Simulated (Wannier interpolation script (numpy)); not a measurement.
# How NbRu turns charge current into spin current

NbRu in the tetragonal space group P4/mmm; a = 3.000 Å and c = 3.380 Å. The run is a PBE calculation with spin–orbit coupling in the unnamed code; Wannier functions (5 × 5 × 4 k-points) carry it to the 70 × 70 × 56 points of the sum, with Fermi occupations at 300 K. The component σ^z_xy gives the flow along x of spin along z when the field points along y; the unit is (ħ/e) S/cm, and numbers given in ħ/2e are twice as large. Here x lies along a and z along c.

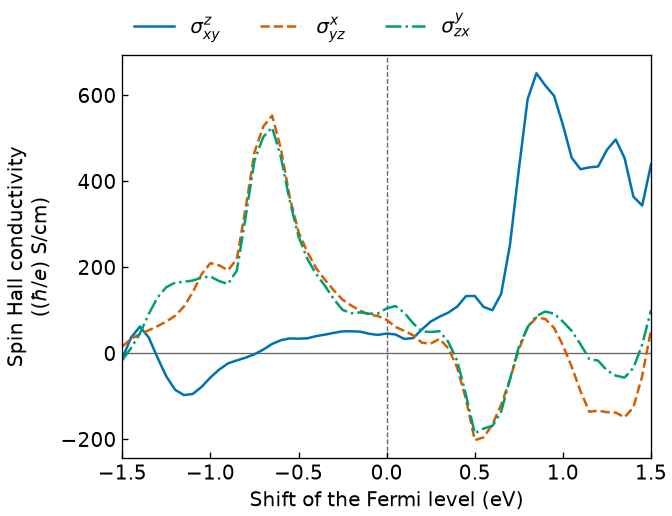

The component σ^z_xy of the neutral crystal, at zero shift, is 46 (ħ/e) S/cm. Within 0.1 eV to either side it lies between 34 and 46 (ħ/e) S/cm. σ^z_xy changes sign at about −1.50, −1.30 and −0.75 eV. σ^z_xy lies farthest from zero at +0.85 eV, with 651 (ħ/e) S/cm. Other potentials or Wannier functions can move such values by a tenth or more. Small kinks in the curve can come from the finite mesh. The other components shown are σ^x_yz = 78 and σ^y_zx = 104 (ħ/e) S/cm at the Fermi level, so the response depends on how spin and current lie to the crystal axes. The horizontal axis shifts the Fermi level through fixed bands, a rough stand-in for doping or alloying. Only the intrinsic part is computed, which comes from the bands of the perfect crystal; scattering at impurities adds to it in experiment.

Cost of the run (Wannier interpolation script, sums over meshes up to 70×70×56, PBE, spin-orbit, NbRu, 2 atoms, k-mesh 5×5×4, cutoff 420 eV): 48 s of wall time on 4 threads of AMD EPYC 9R14 (Zen 4), shared host. The earlier runs whose files it reads are not counted.
